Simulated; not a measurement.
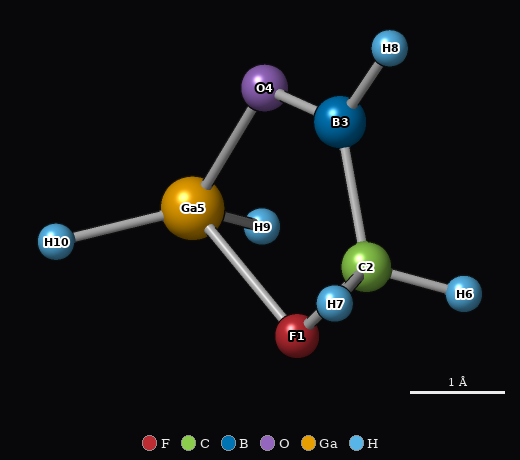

The input geometry (ball-and-stick view, seen at a tilt; atoms are numbered from 1 in the order of the input). Sticks mark near contacts.

## Run report: CH5BFGaO, molecular dynamics (part 1 of 2)

The run: molecular dynamics of CH5BFGaO. Method and program: RKS revPBE-d4/def2-SVP.

The geometry comes from this level: PBE0-D4/def2-TZVP. Figures and captions count atoms from 1; the log counts them from 0 in places.

**Input**
```yaml
crystal:
  periodic: [false, false, false]
  atoms:
    - {symbol: F, position_ang: [0.049260, 0.952341, 0.907536]}
    - {symbol: C, position_ang: [0.455179, -0.414261, 1.132078]}
    - {symbol: B, position_ang: [0.237665, -1.236195, -0.213545]}
    - {symbol: O, position_ang: [-0.246963, -0.598029, -1.264283]}
    - {symbol: Ga, position_ang: [-0.653218, 1.206379, -1.141714]}
    - {symbol: H, position_ang: [-0.151081, -0.764994, 1.970876]}
    - {symbol: H, position_ang: [1.497092, -0.359874, 1.457062]}
    - {symbol: H, position_ang: [0.520330, -2.407001, -0.231813]}
    - {symbol: H, position_ang: [-2.166487, 1.487458, -0.898157]}
    - {symbol: H, position_ang: [0.458233, 2.134166, -1.718059]}
basis:
  gaussian: {orbitals: def2-SVP}
hamiltonian: {xc: {name: revPBE}, dispersion: d4}
md: {timestep: 1 fs, n_steps: 20, ensemble: nvt_nose_hoover, temperature: 300, initial_velocities: maxwell_boltzmann, seed: 721}
```

Command:
```bash
dft run in.yaml --threads 4 --pin off --events-out ev --progress --plain --max-ram 10444MiB
```

**The program's output**
```
Functional definition: revPBE
  name "revPBE"
  cite "Zhang & Yang, Phys. Rev. Lett. 80, 890 (1998) doi:10.1103/PhysRevLett.80.890"
  cite "Perdew, Burke & Ernzerhof, Phys. Rev. Lett. 77, 3865 (1996) doi:10.1103/PhysRevLett.77.3865"
  parameter kappa = 1.245
  parameter beta = 0.06672455060314922
  exchange = pbe_x(kappa = kappa, mu = beta*pi^2/3)
  correlation = pbe_c(beta = beta)
1248 factors; their error is unknown
mean field evaluation 1: about -58912.5901 eV, gradient 6.5e1 eV
mean field evaluation 2: about -58855.1641 eV, gradient 1.7e2 eV
mean field evaluation 4: about -58920.3467 eV, gradient 1.4e1 eV
mean field evaluation 8: about -58920.6581 eV, gradient 1.5e-1 eV
mean field evaluation 16: about -58920.6014 eV, gradient 1.7e-4 eV
mean field -58920.60140278 eV, -2165.2921637343 hartree, gradient 5.8e-5 eV, S^2 0.000000; 0 other end points of the search recorded, 0 dependent functions left out
the calculation of the forces begins
reference -58920.60145706 eV, -2165.2921657290 hartree; 32, 32 occupied and 81, 81 virtual orbitals, 1248 factors
md step     0: t =     0.00 fs  T =   300.0 K  F+E_penalty+E_count = -58921.22553112 eV  E_kin = 0.310224 eV  conserved = -58920.91530713 eV  (27 SCF iters)
these checks for a lower state are left out or cut short: starts, cluster_reference, orbital_swaps, neighbouring_geometries, increment
1248 factors; their error is unknown
mean field -58920.56585858 eV, -2165.2908575088 hartree, gradient 1.7e-5 eV, S^2 0.000000; 0 other end points of the search recorded, 0 dependent functions left out
[... from here on the field's lines of each further geometry are left out, up to the last ...]
md step     1: t =     1.00 fs  T =   267.2 K  F+E_penalty+E_count = -58921.18828495 eV  E_kin = 0.276334 eV  conserved = -58920.91195149 eV  (30 SCF iters, 3 dispersion substeps)
md step     2: t =     2.00 fs  T =   229.5 K  F+E_penalty+E_count = -58921.14646754 eV  E_kin = 0.237293 eV  conserved = -58920.90918196 eV  (30 SCF iters, 3 dispersion substeps)
md step     3: t =     3.00 fs  T =   220.2 K  F+E_penalty+E_count = -58921.13880987 eV  E_kin = 0.227728 eV  conserved = -58920.91110520 eV  (30 SCF iters, 3 dispersion substeps)
md step     4: t =     4.00 fs  T =   218.6 K  F+E_penalty+E_count = -58921.13951391 eV  E_kin = 0.226026 eV  conserved = -58920.91353842 eV  (30 SCF iters, 3 dispersion substeps)
md step     5: t =     5.00 fs  T =   193.3 K  F+E_penalty+E_count = -58921.11249639 eV  E_kin = 0.199911 eV  conserved = -58920.91267373 eV  (30 SCF iters, 3 dispersion substeps)
md step     6: t =     6.00 fs  T =   151.9 K  F+E_penalty+E_count = -58921.06714979 eV  E_kin = 0.157094 eV  conserved = -58920.91018852 eV  (30 SCF iters, 3 dispersion substeps)
md step     7: t =     7.00 fs  T =   126.3 K  F+E_penalty+E_count = -58921.03914035 eV  E_kin = 0.130647 eV  conserved = -58920.90867593 eV  (30 SCF iters, 3 dispersion substeps)
md step     8: t =     8.00 fs  T =   137.6 K  F+E_penalty+E_count = -58921.05130543 eV  E_kin = 0.142330 eV  conserved = -58920.90922116 eV  (30 SCF iters, 3 dispersion substeps)
md step     9: t =     9.00 fs  T =   177.9 K  F+E_penalty+E_count = -58921.09526224 eV  E_kin = 0.184014 eV  conserved = -58920.91158700 eV  (30 SCF iters, 3 dispersion substeps)
md step    10: t =    10.00 fs  T =   214.0 K  F+E_penalty+E_count = -58921.13514442 eV  E_kin = 0.221281 eV  conserved = -58920.91433429 eV  (30 SCF iters, 3 dispersion substeps)
md step    11: t =    11.00 fs  T =   210.3 K  F+E_penalty+E_count = -58921.13159622 eV  E_kin = 0.217430 eV  conserved = -58920.91479346 eV  (30 SCF iters, 3 dispersion substeps)
md step    12: t =    12.00 fs  T =   165.8 K  F+E_penalty+E_count = -58921.08209569 eV  E_kin = 0.171462 eV  conserved = -58920.91141146 eV  (30 SCF iters, 3 dispersion substeps)
md step    13: t =    13.00 fs  T =   126.6 K  F+E_penalty+E_count = -58921.03817388 eV  E_kin = 0.130913 eV  conserved = -58920.90816876 eV  (31 SCF iters, 3 dispersion substeps)
md step    14: t =    14.00 fs  T =   133.0 K  F+E_penalty+E_count = -58921.04623150 eV  E_kin = 0.137552 eV  conserved = -58920.90971855 eV  (31 SCF iters, 3 dispersion substeps)
md step    15: t =    15.00 fs  T =   168.4 K  F+E_penalty+E_count = -58921.08562162 eV  E_kin = 0.174089 eV  conserved = -58920.91274221 eV  (31 SCF iters, 3 dispersion substeps)
md step    16: t =    16.00 fs  T =   192.4 K  F+E_penalty+E_count = -58921.11086094 eV  E_kin = 0.198913 eV  conserved = -58920.91337744 eV  (31 SCF iters, 3 dispersion substeps)
md step    17: t =    17.00 fs  T =   191.3 K  F+E_penalty+E_count = -58921.10843730 eV  E_kin = 0.197852 eV  conserved = -58920.91226410 eV  (29 SCF iters, 3 dispersion substeps)
md step    18: t =    18.00 fs  T =   177.8 K  F+E_penalty+E_count = -58921.09291679 eV  E_kin = 0.183892 eV  conserved = -58920.91095703 eV  (31 SCF iters, 3 dispersion substeps)
md step    19: t =    19.00 fs  T =   169.4 K  F+E_penalty+E_count = -58921.08337633 eV  E_kin = 0.175169 eV  conserved = -58920.91039400 eV  (31 SCF iters, 3 dispersion substeps)
the calculation of the forces begins
reference -58920.47652198 eV, -2165.2875744493 hartree; 32, 32 occupied and 81, 81 virtual orbitals, 1248 factors
1248 factors; their error is unknown
mean field evaluation 192: about -58920.4764 eV, gradient 1.4e-1 eV
mean field -58920.47646715 eV, -2165.2875724343 hartree, gradient 9.7e-6 eV, S^2 0.000000; 1 other end points of the search recorded, 0 dependent functions left out
the calculation of the forces begins
reference -58920.47652198 eV, -2165.2875744493 hartree; 32, 32 occupied and 81, 81 virtual orbitals, 1248 factors
md step    20: t =    20.00 fs  T =   173.2 K  F+E_penalty+E_count = -58921.08768640 eV  E_kin = 0.179106 eV  conserved = -58920.91103276 eV  (29 SCF iters, 3 dispersion substeps)
```

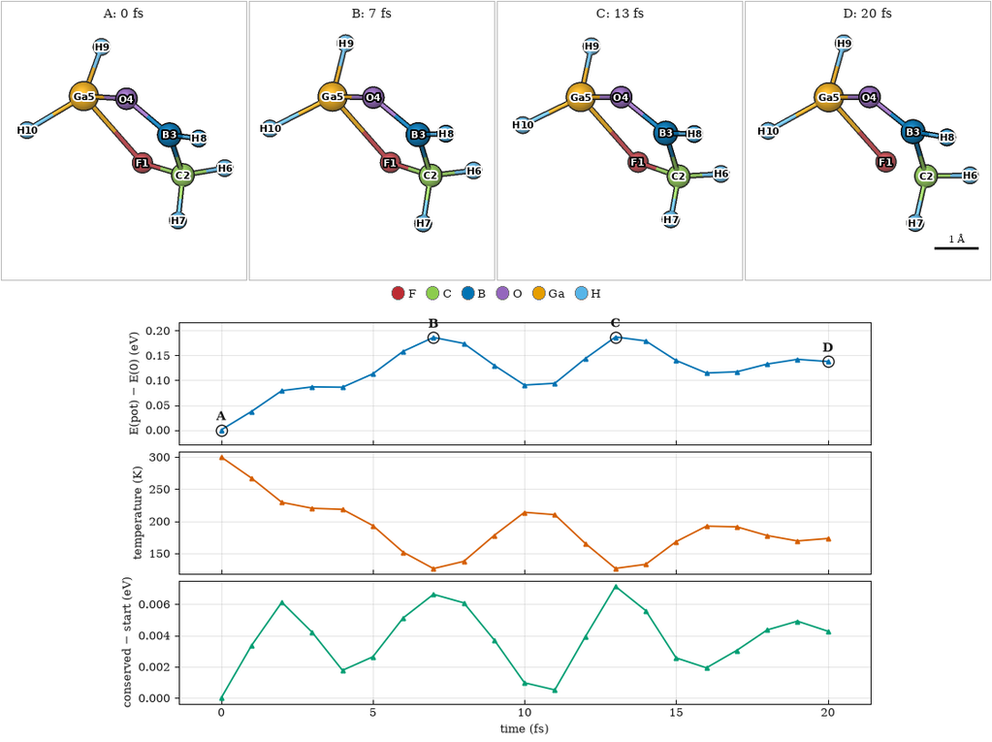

Frames of the molecular dynamics (ball-and-stick, seen at a tilt) above the curves, on which the letters mark them. The trajectory kept here has 21 frames over 20 fs. The temperature starts at 300 K, ranges from 126 to 300 K and averages 175 K over the second half. The potential energy ends 0.138 eV above its first value. The conserved quantity stays within 0.0071 eV. After an unweighted best fit of the last frame on the first, the root-mean-square displacement is 0.10 Å.

```
Total energy: -58921.08774123 eV, -2165.3100363426 hartree
Atom 0 at     0.003536     1.020073     0.926662 Å, force     0.056004    -0.611094     0.015048 eV/Å
Atom 1 at     0.483221    -0.393178     1.125652 Å, force     0.945827     0.206604    -0.275675 eV/Å
Atom 2 at     0.181583    -1.248696    -0.267752 Å, force     1.014113    -0.894195     2.051890 eV/Å
Atom 3 at    -0.251619    -0.641869    -1.341113 Å, force    -0.390697     0.469633    -0.737902 eV/Å
Atom 4 at    -0.638199     1.194628    -1.118898 Å, force    -0.324455     1.046286    -0.512576 eV/Å
Atom 5 at    -0.000376    -0.763874     2.063822 Å, force    -0.031645     0.196853    -0.310661 eV/Å
Atom 6 at     1.611255    -0.261019     1.353146 Å, force    -1.230103    -0.256212    -0.328920 eV/Å
Atom 7 at     0.463724    -2.468802    -0.171275 Å, force    -0.196413     0.500085    -0.250582 eV/Å
Atom 8 at    -2.221860     1.487297    -0.981998 Å, force     0.499117    -0.163290     0.047596 eV/Å
Atom 9 at     0.469480     2.211059    -1.745051 Å, force    -0.341748    -0.494671     0.301782 eV/Å
Dipole moment:     0.150658     0.010567     0.422290 e Å
```

**Trajectory as extended XYZ (Å, eV, eV/Å), 20 of the 21 frames kept, from step=0 to step=20**
```
10
Properties=species:S:1:pos:R:3:forces:R:3 step=0 time_fs=0.0 energy=-58921.22553 temperature=300.0
F     0.0493    0.9523    0.9075   -0.1474   0.5933  -0.0050
C     0.4552   -0.4143    1.1321   -0.0505  -0.0680  -0.2145
B     0.2377   -1.2362   -0.2135    0.1809  -0.1975   0.4188
O    -0.2470   -0.5980   -1.2643   -0.1718  -0.2347  -0.7346
Ga   -0.6532    1.2064   -1.1417   -0.1366   0.5661   0.0088
H    -0.1511   -0.7650    1.9709   -0.3049  -0.2604   0.4648
H     1.4971   -0.3599    1.4571    0.5826  -0.0422   0.1877
H     0.5203   -2.4070   -0.2318    0.1051  -0.4791  -0.0392
H    -2.1665    1.4875   -0.8982   -0.2218   0.0136   0.0169
H     0.4582    2.1342   -1.7181    0.1646   0.1088  -0.1037
10
Properties=species:S:1:pos:R:3:forces:R:3 step=1 time_fs=1.0 energy=-58921.18828 temperature=267.2
F     0.0467    0.9552    0.9088   -0.1148   0.5712  -0.0561
C     0.4586   -0.4117    1.1332   -0.9617  -0.0891  -0.6694
B     0.2370   -1.2386   -0.2117   -0.0739   0.2882   0.0775
O    -0.2490   -0.5963   -1.2709   -0.0164  -0.4025  -0.3857
Ga   -0.6519    1.2041   -1.1400   -0.2033   0.9211  -0.1307
H    -0.1449   -0.7506    1.9724   -0.3750  -0.3610   0.5906
H     1.4782   -0.3584    1.4381    1.5532   0.0309   0.4989
H     0.5060   -2.3982   -0.2536    0.1997  -0.7712   0.0255
H    -2.1879    1.5027   -0.9100    0.0828  -0.0536  -0.0081
H     0.4639    2.1632   -1.7353   -0.0907  -0.1340   0.0577
10
Properties=species:S:1:pos:R:3:forces:R:3 step=2 time_fs=2.0 energy=-58921.14647 temperature=229.5
F     0.0442    0.9584    0.9101   -0.0779   0.5254  -0.0952
C     0.4612   -0.4092    1.1339   -1.4771  -0.1475  -0.7493
B     0.2363   -1.2406   -0.2098   -0.2749   0.5778  -0.2612
O    -0.2510   -0.5949   -1.2777    0.1317  -0.5621  -0.0503
Ga   -0.6507    1.2020   -1.1384   -0.2826   1.2414  -0.2660
H    -0.1423   -0.7397    1.9795   -0.2919  -0.3705   0.5188
H     1.4742   -0.3567    1.4239    1.9714   0.0727   0.6341
H     0.4935   -2.3968   -0.2751    0.2477  -0.8739   0.0928
H    -2.2086    1.5175   -0.9220    0.3508  -0.1182  -0.0224
H     0.4688    2.1910   -1.7520   -0.2972  -0.3450   0.1988
10
Properties=species:S:1:pos:R:3:forces:R:3 step=3 time_fs=3.0 energy=-58921.13881 temperature=220.2
F     0.0415    0.9619    0.9113   -0.0408   0.4578  -0.1198
C     0.4626   -0.4069    1.1339   -1.2616  -0.2062  -0.4243
B     0.2353   -1.2422   -0.2081   -0.4027   0.6137  -0.5862
O    -0.2530   -0.5937   -1.2846    0.2640  -0.7033   0.2525
Ga   -0.6494    1.2000   -1.1368   -0.3643   1.5049  -0.3895
H    -0.1425   -0.7323    1.9916   -0.0883  -0.3054   0.2850
H     1.4891   -0.3543    1.4157    1.5347   0.0633   0.5255
H     0.4835   -2.4037   -0.2958    0.2419  -0.7413   0.1713
H    -2.2259    1.5311   -0.9341    0.5578  -0.1748  -0.0241
H     0.4707    2.2155   -1.7667   -0.4407  -0.5087   0.3098
10
Properties=species:S:1:pos:R:3:forces:R:3 step=4 time_fs=4.0 energy=-58921.13951 temperature=218.6
F     0.0389    0.9656    0.9124   -0.0048   0.3716  -0.1297
C     0.4630   -0.4047    1.1336   -0.5323  -0.2457   0.1050
B     0.2340   -1.2433   -0.2069   -0.4621   0.4389  -0.8828
O    -0.2548   -0.5930   -1.2913    0.3754  -0.8202   0.5132
Ga   -0.6483    1.1983   -1.1352   -0.4385   1.7014  -0.4956
H    -0.1435   -0.7278    2.0064    0.1561  -0.2048  -0.0165
H     1.5187   -0.3513    1.4126    0.5367   0.0200   0.2708
H     0.4757   -2.4177   -0.3148    0.1955  -0.4209   0.2622
H    -2.2379    1.5430   -0.9465    0.6934  -0.2203  -0.0138
H     0.4685    2.2351   -1.7785   -0.5194  -0.6200   0.3871
10
Properties=species:S:1:pos:R:3:forces:R:3 step=5 time_fs=5.0 energy=-58921.11250 temperature=193.3
F     0.0363    0.9695    0.9135    0.0301   0.2728  -0.1269
C     0.4630   -0.4027    1.1333    0.2505  -0.2660   0.5852
B     0.2323   -1.2439   -0.2065   -0.4727   0.1623  -1.1279
O    -0.2564   -0.5928   -1.2977    0.4635  -0.9099   0.7279
Ga   -0.6472    1.1968   -1.1337   -0.4978   1.8258  -0.5788
H    -0.1431   -0.7253    2.0211    0.3627  -0.1071  -0.2880
H     1.5534   -0.3480    1.4121   -0.4863  -0.0255   0.0162
H     0.4698   -2.4358   -0.3313    0.1317  -0.0211   0.3559
H    -2.2432    1.5529   -0.9591    0.7545  -0.2529   0.0066
H     0.4613    2.2488   -1.7866   -0.5364  -0.6782   0.4300
```

Cost: the run behind this (10 atoms in its input) needed 15 s of wall time on 4 threads of Intel Xeon 6975P-C. The host was shared with other jobs. The program was a development build.
